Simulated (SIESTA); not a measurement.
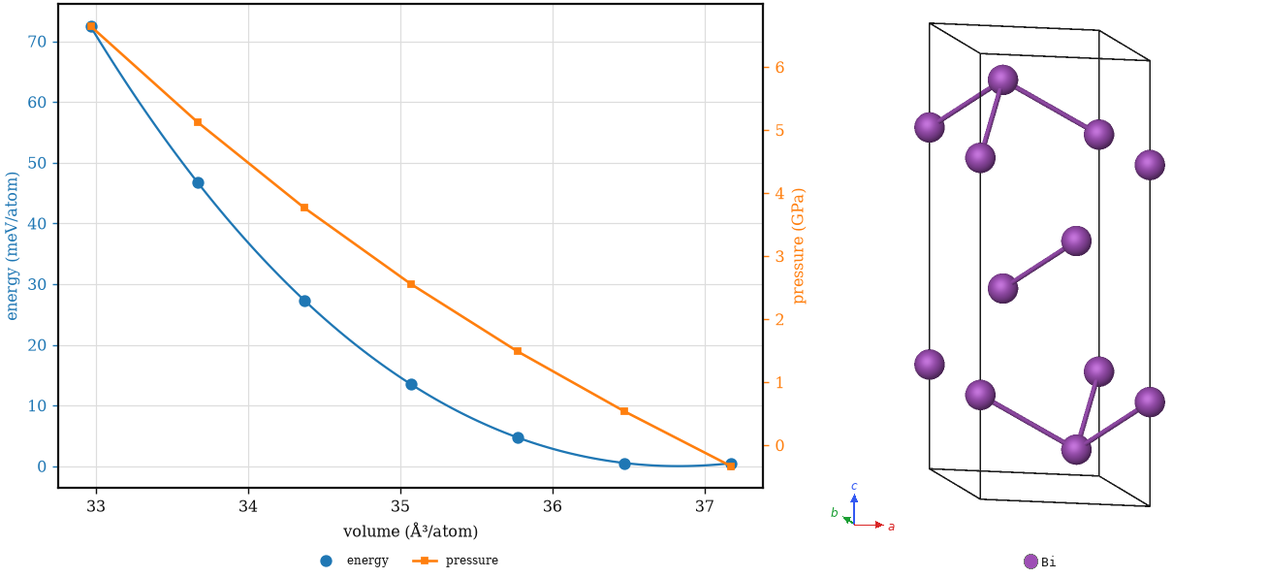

The plot gives the computed energy and pressure against volume for Bi, space group R-3m (No. 166). The conventional cell is drawn beside the plot.

Cell as given: a = 4.729 Å, b = 4.729 Å, c = 4.729 Å, α = 57.30°, β = 57.30°, γ = 57.30°; 2 atoms.

Calculation (SIESTA 5.4.2): DFT in numerical atomic orbitals with pseudopotentials, no spin polarisation; energies at scaled volumes of the given cell, shape and fractions fixed, counted from the fit's minimum, third-order Birch-Murnaghan fit. Level: PBE-libxc.

k mesh 7×7×7; occupations Fermi–Dirac; smearing width 0.05 eV; potentials PseudoDojo 0.4 standard, converted to PSML; program settings basis DZP, mesh cutoff 500 Ry.

### What equilibrium volume and bulk modulus follow from the curve?

A third-order Birch–Murnaghan fit gives V0 = 36.83 Å³/atom, B0 = 47.4 GPa and B′ = 4.1.

### Read off the course of the pressure.

It falls from 6.65 GPa at volume 32.97 Å³/atom to −0.33 GPa at 37.17 Å³/atom, and changes sign near 36.91 Å³/atom.

Limits of the calculation: mulliken charges of long orbitals; spin-orbit coupling left out, heavy elements; shape and atomic fractions are frozen while scaling, which makes layered, chain and framework solids too stiff.

Time and hardware: the PBE-libxc equation of state behind this (2 atoms in its input) took 5 min of wall time on one thread of Intel Xeon Platinum 8259CL (Skylake/Cascade Lake). The host was shared with other jobs.
